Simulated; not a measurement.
# Trilayer GeSe in a field along the normal: induced dipole (PBEsol)

A gate puts a field across trilayer GeSe. How large is the induced dipole, and what happens to the gap?

All values are computed: unnamed code, PBEsol, plane waves, no spin–orbit coupling; sawtooth field with a dipole correction, atoms held at their zero-field places, cell area 16.73 Å². The field is the one in the vacuum. Energy changes count from the zero-field run.

| field (V/Å) | dipole (e·Å) | energy change (meV) | gap on the path (eV) |
| --- | --- | --- | --- |
| 0.05 | 0.070 | -1.8 | 0.81 |
| 0.1 | ? | ? | ? |
| 0.2 | 0.281 | -28.1 | 0.78 |
| 0.3 | 0.421 | -63.2 | 0.75 |
| 0.4 | 0.562 | -112.3 | 0.71 |

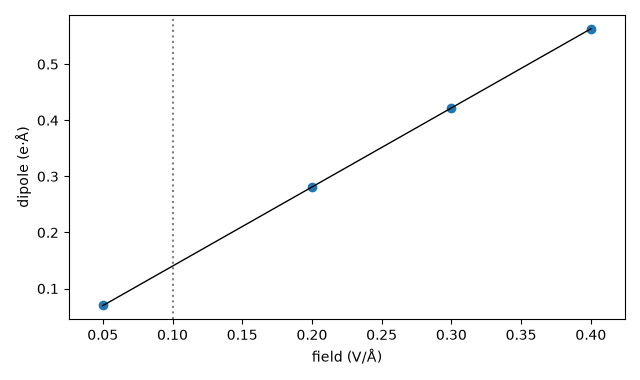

The shown rows (points), the fit (line) and the place of the withheld row (dotted).

**Fit.** A least-squares line through the shown values, as rounded, is dipole = -0.001 + 1.41 × field (V/Å); it misses them by 0.001 e·Å at most. The fit misses the rows by 0.001 e·Å on average, and their plain mean by 0.158 e·Å, so the fit does better. The slope is the electronic polarisability of the cell, α = 1.41 e·Å²/V. It also sets the energy, −αF²/2 for a sheet without a dipole of its own: -112.8 meV at 0.4 V/Å. From the weakest to the strongest field the gap on the path changes by -0.10 eV, since the field shifts the levels of one sheet against the other.

**The withheld row.** The prediction is -0.001 + 1.41 × (0.1) = 0.140 e·Å. The run gave dipole 0.140 e·Å, energy change -7.0 meV, gap on the path 0.80 eV. The miss in dipole is +0.000 e·Å, within the scatter of the fitted rows. The mean of the shown rows would have missed by -0.194 e·Å.

Ions don't move, so the lattice part of the screening is missing; semilocal functionals overestimate polarisabilities somewhat.

Measured cost of this study's runs, whether or not they are used above (GeSe, 12 atoms, cutoff 420 eV), all on 4 threads of Intel Xeon at 2.50GHz (Skylake/Cascade Lake), shared host:

| run | level | k-mesh | runs | wall time |
| --- | --- | --- | --- | --- |
| relaxation of atoms | PBEsol+D3(BJ) | 6×6×1 | 1 | 2.1 min |
| SCF, states at listed k-points and DOS | PBEsol | 8×6×1 | 1 | 2.3 min |
| SCF and bands | PBEsol | 8×6×1 | 5 | 2.6 to 2.9 min each |
